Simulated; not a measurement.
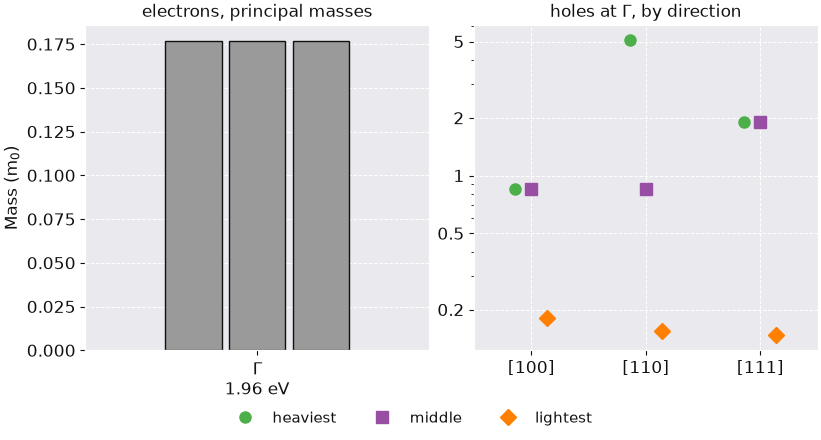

Effective masses at the band extrema of zincblende GaN, space group F-43m, 2 atoms in the primitive cell, in a cell relaxed beforehand (cubic a = 4.455 Å), in units of the free-electron mass, from finite differences of the levels. Left, the three principal masses of each conduction valley, with its energy above the valence top; right, the masses of the bands that meet at the valence top.

Computed with an electronic-structure code: LDA, all-electron LAPW, no spin polarisation, no spin-orbit coupling, 10×10×10 k mesh, fixed occupations.

Q: What are the masses of the lowest valley?

A: It lies at Γ, 1.96 eV above the valence top, and is isotropic with m* = 0.177.

Q: How do the hole masses depend on direction?

A: Along [100] 0.847, 0.847 and 0.181; along [110] 5.1, 0.847 and 0.154; along [111] 1.91, 1.91 and 0.146.

LDA, GGA and most meta-GGA functionals understate gaps. The usual form of GaN is wurtzite. Without spin-orbit coupling the bands that meet at the top aren't the heavy and light holes of experiment. An understated gap makes light masses too light.

The run behind this (2 atoms in its input) took 12 s (wall time) on one thread of Arm Neoverse V1, with a peak memory of 0.28 GiB. Launch command: `dft run input.yaml --threads 1 --pin off --max-ram 3072MiB --backend cpu --events-out ev --progress --plain --runs-dir out`. The host was shared, so the time is rough. The program was a development build.
